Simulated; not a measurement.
# Single-point calculation, with input and output: RbCuF3

System: RbCuF3 (Pm-3m, 5 atoms in the cell).
Method: DFT PBE+U, scalar-relativistic, plane waves, PAW, Ueff = 4 eV on Cu d, spin-polarised.

The structure derives from a Materials Project entry. Figures and captions count atoms from 1; the log counts them from 0 in places.

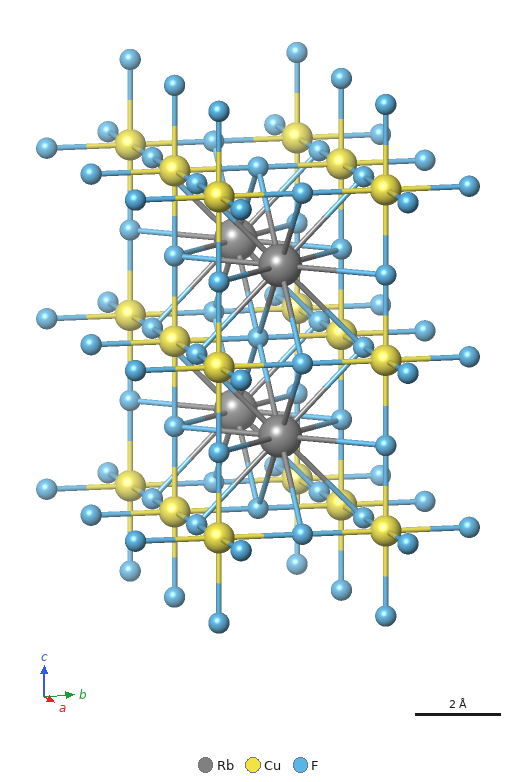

*The structure as given in the input (ball-and-stick view of the cell of the calculation, repeated 2 × 1 × 2, seen slightly off an axis; bonded neighbours outside the cell are drawn too).*

The input:
```yaml
crystal:
  lattice:
    - [4.06999474, 0.0, 0.0]
    - [0.0, 4.06999474, 0.0]
    - [0.0, 0.0, 4.06999474]
  atoms:
    - { symbol: Rb, position: [0.5, 0.5, 0.5] }
    - { symbol: Cu, position: [0.0, 0.0, 0.0], spin: 0.71 }
    - { symbol: F, position: [0.5, 0.0, 0.0], spin: 0.11 }
    - { symbol: F, position: [0.0, 0.0, 0.5], spin: 0.09 }
    - { symbol: F, position: [0.0, 0.5, 0.0], spin: 0.09 }
magnetization:
  spin_polarized: true
basis:
  ecutwfc: 420
  fft_grid_basis: typed
kpoints:
  mp_grid: { grid: [6, 6, 6] }
hamiltonian:
  xc: pbe
  hubbard: { sites: [{ species: Cu, l: d, u_eff: 4.0 }] }
  pseudopotentials: { kind: paw }
scf:
  occupations: { method: gaussian, width: 0.05 }
  n_extra_bands: 8
output:
  forces: true
  stress: false
  eigenvalues: true
  bader: false
  write_density: false
  volumetric_format: npy
  populations: true
  band_densities:
    - { e_range: [-0.25, 0.25] }
    - { e_range: [-1.2, 0.0] }
    - { e_range: [0.0, 1.2] }
    - { e_range: [-6.73, -4.47] }
    - { e_range: [-4.47, -2.24] }
    - { e_range: [-6.74, 1.39] }
    - { e_range: [-8.71, -7.84] }
  dos:
    e_range: [-30, 8]
    de: 0.02
    method: { smearing: { sigma: 0.03, scheme: gaussian } }
    projected: { site_lists: { Cu: [Cu], F: [F], Rb: [Rb] } }
checkpoint:
  read: start.run
  write: ck
  compress: false
  write_wavefunctions: false
  write_every: 100000
```

Run as:
```bash
dft run input.yaml --threads 2 --pin off --max-ram 4096MiB --backend cpu --events-out ev --progress --plain --runs-dir out
```

The program's output:
```
Warning: checkpoint.read: spin seed differs: saved 0fb6ca121f1f…, current f7c3416ffccd…; the loaded state replaces the seed-built initial guess (but the starting_ns of a DFT+U solve that opens without the state's occupation matrices), so the run may converge into the producing seed's basin, or, where the symmetry group that follows from this deck's starting moments and starting_ns does not hold the saved magnetisation, lose that magnetisation at its first build. Where atoms have moved since the state was saved, this difference can also decide whether moments are moved with them. A self-consistent run of this deck without the state starts from its starting moments and, under a DFT+U term, its starting_ns
Rb: projections on atomic orbitals take those of the free atom [Ar 3d10] 4s2 4p6 5s1, of charge +0.00 (hamiltonian.pseudopotentials.projection_atoms); the dataset's partial waves leave at most 2.5e-6 of an orbital's norm unspanned inside its sphere
Cu: projections on atomic orbitals take those of the free atom [Ne] 3s2 3p6 3d10 4s1, of charge +0.00 (hamiltonian.pseudopotentials.projection_atoms); the dataset's partial waves leave at most 2.0e-6 of an orbital's norm unspanned inside its sphere
F: projections on atomic orbitals take those of the free atom [He] 2s2 2p5, of charge +0.00 (hamiltonian.pseudopotentials.projection_atoms); the dataset's partial waves leave at most 1.6e-8 of an orbital's norm unspanned inside its sphere
scf.n_extra_bands = 8 over 25 filled bands (N_el = 49.0): the run solves 33 bands
Engine: dft, aarch64-unknown-linux-gnu
Pseudopotentials: kind: paw
Pseudopotential: Rb, paw, valence charge 9, recommended cutoff 420 eV (normal), Rb.paw
Pseudopotential: Cu, paw, valence charge 19, recommended cutoff 420 eV (normal), Cu.paw
Pseudopotential: F, paw, valence charge 7, recommended cutoff 420 eV (normal), F.paw
Functional definition: PBE
  parameter kappa = 0.804
  parameter beta = 0.06672455060314922
  exchange = pbe_x(kappa = kappa, mu = beta*pi^2/3)
  correlation = pbe_c(beta = beta)
Crystal: 5 atoms, lattice volume = 67.419 Å³
Basis set: ecut = 420 eV, 1357 PW (Γ), exchange–correlation on 60×60×60 points (8 copies of the dense FFT grid, shifted against one another)
Bands: 33, of which v1, the nominal top of the filled ones, is band 25 counted from 1 (24 counted from 0)
Symmetry: 16 space group operations
k-points: 40 of 216
Non-local potential: Rb, projectors of the file, l = 0: 3, l = 1: 2, l = 2: 2
Non-local potential: Cu, projectors of the file, l = 0: 3, l = 1: 2, l = 2: 3, l = 3: 1
Non-local potential: F, projectors of the file, l = 0: 2, l = 1: 2, l = 2: 1
PAW form: soft (Blöchl's): semilocal exchange-correlation on the pseudo side does not see the compensation charge
PAW one-centre angular grid: Rb, 110 points (default); XC on 64 Gauss nodes
PAW one-centre angular grid: Cu, 590 points (default); XC on 64 Gauss nodes
PAW one-centre angular grid: F, 110 points (default); XC on 64 Gauss nodes
Initial density: read from a saved state, or passed on in memory by an earlier SCF of this step, an earlier step, the calling program or the single point that the run made first
Stability of the state it starts from, as read at its close in the collinear treatment: not read negative (lowest Ritz value 0.54 of the free energy's curvature over one without interaction, by its minimisation under the symmetry group of the SCF that read it); nothing settles its magnetic order
Starting moments: Σ|m| = 1 μB on 4 of 5 sites; this step starts from the density that it was given
Initial wavefunctions: pseudopotential atomic-orbital guess
Functional: x = pbe(κ = 0.804, μ = 0.2195149727645171), c = pbe(β = 0.06672455060314922)
iter 1 solved again at ethr=2.50e-7 eV; its pass at ethr=3.10e-3 eV (dr2=1.23e-4 eV) is discarded
SCF iter   1: F=—  HF=-12318.557957 eV  |F-HF|=—  |Δ(HF+E_count)|=         —  Δρ=6.84e-7 (↑5.03e-7 ↓6.84e-7)  dr2=1.66e-10  dr2_m=9.24e-11  M=1.000 μB ∫|m|=1.030 μB  β_m=0.30  ethr=2.50e-7  ⟨swp⟩=3.6  Hψ=18652  notcnv=0
eigensolver tolerance schedule: the retry pair's looser diagonalisation over-reported the residual by 737962.84 of it (diagonalisation noise at an unbounded share of the residual, at the tolerance the schedule requests for it); recorded, not acted on — ethr = c·dr2/N_el stays at c = 1.0e-1
preconditioner: auto → Resta (q_TF=auto, 2.587 Å⁻¹)  ε∞=3.7  [insulator: Δε(μ)=0.182 eV  Ē_g=17.626 eV  σ=0.050 eV  W_gap=0.99  n_scr=18 (ndim 8)  ℏωp=29.0 eV  f_vac=0.045  D(μ)=0.03/eV (n_scr^D=0)  ε∞_Penn≈3.7]
spin=Collinear: Resta preconditioning applied to the charge; magnetization (m = ρ↑ − ρ↓) channel mixes plain (no charge-response kernel on spin).
SCF iter   2: F=—  HF=-12318.557957 eV  |F-HF|=—  |Δ(HF+E_count)|=   4.43e-7  Δρ=7.16e-7 (↑7.16e-7 ↓6.07e-7)  dr2=7.72e-11  dr2_m=2.07e-10  M=1.000 μB ∫|m|=1.030 μB  β_m=0.30  ethr=1.00e-12  ⟨swp⟩=7.7  Hψ=12697  notcnv=0
SCF iter   3: F=-12318.557957 eV  HF=-12318.557957 eV  |F-HF|=1.11e-10  |Δ(HF+E_count)|=  8.37e-11  Δρ=6.93e-7 (↑4.50e-7 ↓6.93e-7)  dr2=6.03e-11  dr2_m=1.73e-10  M=1.000 μB ∫|m|=1.030 μB  ethr=1.00e-12  ⟨swp⟩=1.0  Hψ=5615  notcnv=0
SCF 1 converged in 3 iterations: F = -12318.557957 eV  dr2 = 6.03e-11
  greatest PAW one-centre occupation: 1.000 electrons in one spin orbital (limit 2), on the Cu atom at site 1 (counted from 0), in its partial waves of l = 0
SCF converged after 3 iterations
Magnetization: 1.0000 μB (25.0000 up, 24.0000 down)
Absolute magnetization: 1.0275 μB (∫|ρ↑−ρ↓|, with the PAW one-centre terms)
Spin contamination: 0.0008 ħ² per cell (⟨S²⟩ above its minimum at these occupations)
Per-site moments (μB) at R_I (Å): [(-0.0009919700934139545, 1.1871423630196267), (0.7109915273094379, 0.839436415125), (0.10591031506584328, 0.839436415125), (0.0891176185424187, 0.839436415125), (0.0891176185424187, 0.839436415125)]
Free energy (F): -12318.557957 eV
Harris-Foulkes:  -12318.557957 eV  (|F-HF|=1.11e-10)
Internal energy: -12318.557914 eV  (E = F + TS)
E sigma→0 (E₀):  -12318.557936 eV
Entropy (-TS):   -0.000043 eV (-0.009 meV/atom)
Fermi energy:    6.222139 eV
--- Per-component energies (eV) ---
  E_band       = -653.545728
  E_kinetic    = 1109.638380
  E_local      = -7922.960725  (includes V_loc(G=0)·N_el)
  E_nonlocal   = 788.129983
  E_hartree    = 3317.429997
  E_xc         = -458.927171
  E_vxc        = -558.471228  (∫ρ·V_xc dr)
  E_hubbard    = 0.834553  (on-site DFT+U / exact-exchange correction)
  E_vhub       = -16.907210  (the Hubbard potential's part of the band-sum identity)
  E_paw        = -4883.335363  (= ΣΔE_a)
  E_vpaw       = -687.842063  (= ΣTr[D̂ρ^β])
  E_aug_tail   = 0.006820  (compensation charges beyond the density's cutoff)
  E_ewald      = -4269.374389
  E_smearing   = -0.000043  (= −TS)
  E_closure    = -0.000000  (closes the sum)
  Σ components = -12318.557957   (vs F -12318.557957, Δ=0.00e0)
--- Forces (eV/Å), atoms counted from 1 ---
  atom   1  Rb     0.00000000     0.00000000     0.00000000
  atom   2  Cu     0.00000000    -0.00000000     0.00000000
  atom   3  F     -0.00000000     0.00000000     0.00000000
  atom   4  F      0.00000000     0.00000000     0.00000000
  atom   5  F     -0.00000000     0.00000000     0.00000000
  max |Σ_I F_I| component: 6.51e-30 eV/Å
--- Band table (eV; the first three rows and the last of 80) ---
  k-point 0 ↑: bands = ["-105.9629", "-63.8654", "-63.0578", "-63.0578", "-17.8751", "-15.9615", "-15.6350", "-15.5209", "-1.9840", "-1.9840", "-1.9755", "1.4834", "1.6766", "1.6766", "1.9232", "2.2551", "2.2551", "2.5547", "2.8021", "3.3707", "3.3707", "3.4666", "3.7646", "3.7646", "3.7666", "10.2333", "14.1366", "14.1537", "16.1825", "17.1974", "17.2031", "17.2031", "20.1992"]
  k-point 1 ↑: bands = ["-105.9628", "-63.8654", "-63.0578", "-63.0577", "-17.8429", "-15.9743", "-15.6259", "-15.5317", "-1.9721", "-1.9457", "-1.9377", "0.9966", "1.4684", "1.6590", "2.0834", "2.1206", "2.2571", "2.3795", "2.9903", "3.3368", "3.4139", "3.5152", "3.8068", "3.8126", "3.8545", "10.7530", "14.3997", "14.5005", "16.3456", "17.1541", "17.1572", "17.2953", "20.2542"]
  k-point 2 ↑: bands = ["-105.9629", "-63.8654", "-63.0578", "-63.0577", "-17.7745", "-16.0150", "-15.6044", "-15.5439", "-1.9460", "-1.8651", "-1.8582", "0.2661", "1.4314", "1.6146", "1.9034", "2.1173", "2.1243", "2.2611", "2.8358", "3.2374", "3.3778", "3.4741", "3.9777", "4.0676", "4.1564", "12.0065", "14.7594", "14.9433", "17.0764", "17.0772", "17.2239", "17.5030", "20.3221"]
  k-point 39 ↓: bands = ["-105.0409", "-62.6767", "-62.3076", "-62.3076", "-17.6422", "-15.6045", "-15.4285", "-15.4285", "-2.4499", "-2.4499", "-2.4256", "-0.2034", "1.0902", "1.5187", "1.7858", "1.7858", "2.0058", "4.0227", "4.0227", "4.1181", "4.3523", "4.3523", "4.5839", "6.9148", "7.5842", "14.1231", "14.1678", "14.1678", "16.6276", "19.1040", "19.3908", "19.4000", "20.1975"]
Occupation matrices written to [file]
--- Löwdin populations: 5 sites ---
  site symbol       q [e]    m [muB]
     0     Rb      8.1621    -0.0012
     1     Cu     17.7092     0.6672
     2      F      7.6366     0.1242
     3      F      7.6512     0.1020
     4      F      7.6512     0.1020
  spilling = 0.003874 (of n_electrons = 49.000000)
--- Band densities, each state counted as filled ---
  window                                       electrons  max residual (eV)  cut levels
  e_range: [-0.25, 0.25]             0.000000 + 0.421296             8.9e-5           0
  e_range: [-1.2, 0]                 0.430556 + 0.750000             3.3e-6           0
  e_range: [0, 1.2]                  0.000000 + 0.949074             1.2e-4           0
  e_range: [-6.73, -4.47]            4.407407 + 2.967593             2.5e-6           0
  e_range: [-4.47, -2.24]            7.495370 + 6.717593             3.2e-6           0
  e_range: [-6.74, 1.39]           14.000000 + 14.000000             1.2e-4           0
  e_range: [-8.71, -7.84]            3.000000 + 3.000000             1.6e-6           0
```

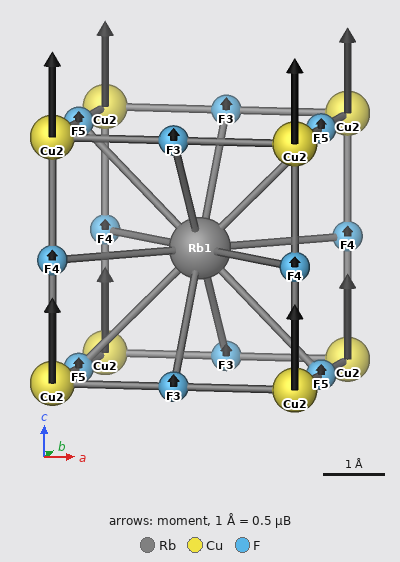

*Magnetic moments of the sites as black arrows (ball-and-stick view of the cell of the calculation, seen slightly off an axis; atoms are numbered from 1 in the order of the input); small moments hardly show. The run is collinear, so the axis drawn is arbitrary.*

Site moments: Cu2 (0.71 μB); F3 (0.11 μB); F4, F5 (0.09 μB). They are counted near the atoms and needn't add up to the moment of the cell.

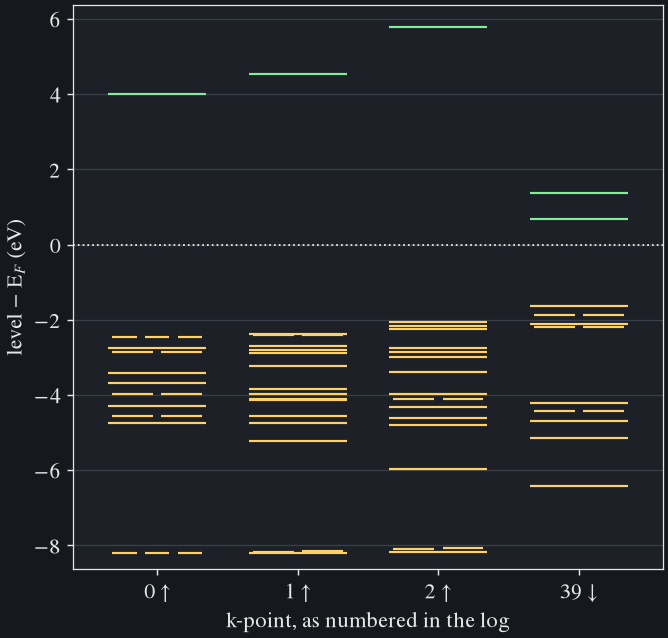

*Kohn–Sham levels near the Fermi level (dotted) at the few k-points that the log prints; levels within 0.02 eV of each other stand side by side.*

The system is metallic on the full mesh.

Summary:

```csv
quantity,value
outcome,converged
space group (tolerance 0.01 Å),Pm-3m (221)
electrons treated,49
free energy,−12318.5580 eV
Fermi energy,6.222 eV
gap on the k-point mesh,none (metallic)
net moment of the cell,1.00 μB
integrated absolute moment,1.03 μB
largest force (length of the vector),under 0.001 eV/Å
hardware,"2 threads of Arm Neoverse N1, 98 GiB of memory available, shared host"
wall time,12 s (CPU time 21 s)
peak memory,0.48 GiB
```

Notes:

The program warns: the state was not tested for a lower one.
